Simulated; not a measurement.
# Na vacancy in Na₃BrO: how the atoms around it move

A Na vacancy in Na₃BrO, a crystal with space group Pm3̄m: neutral, in a supercell of 59 atoms whose total spin moment was set to 1 μB. The atoms were relaxed with PBEsol.

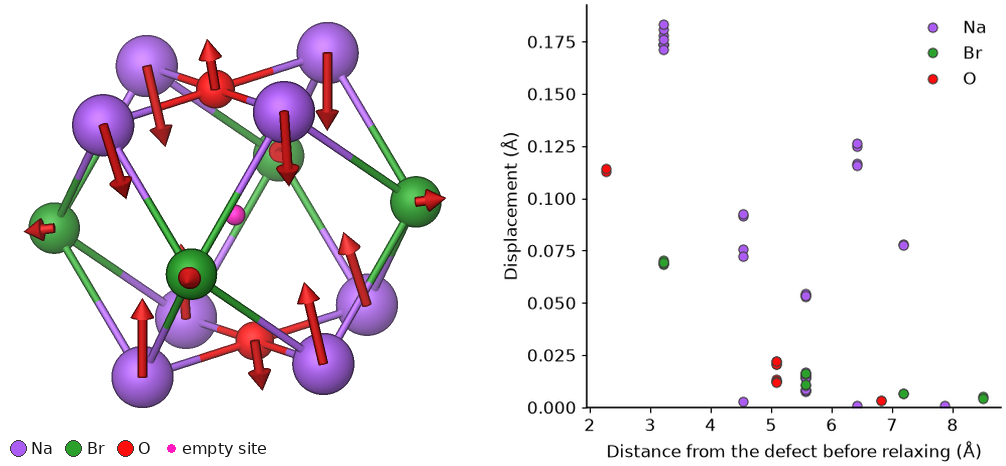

Left: the surroundings of the defect before relaxing, with arrows 8 times as long as the displacements. Right: how far each atom moves.

The nearest neighbours of the empty site are two O. Their distance from it grows from 2.27 to 2.38 Å on average. The largest displacement is 0.18 Å; beyond 4.5 Å, half the shortest distance between a defect and its periodic image, no atom moves by more than 0.13 Å.

The run (relaxation of atoms, PBEsol, spin-polarised, Na35Br12O12, 59 atoms, k-mesh 1×1×1, cutoff 420 eV) took 2.4 min on 4 threads of Intel Xeon 6975P-C (Granite Rapids), shared host.
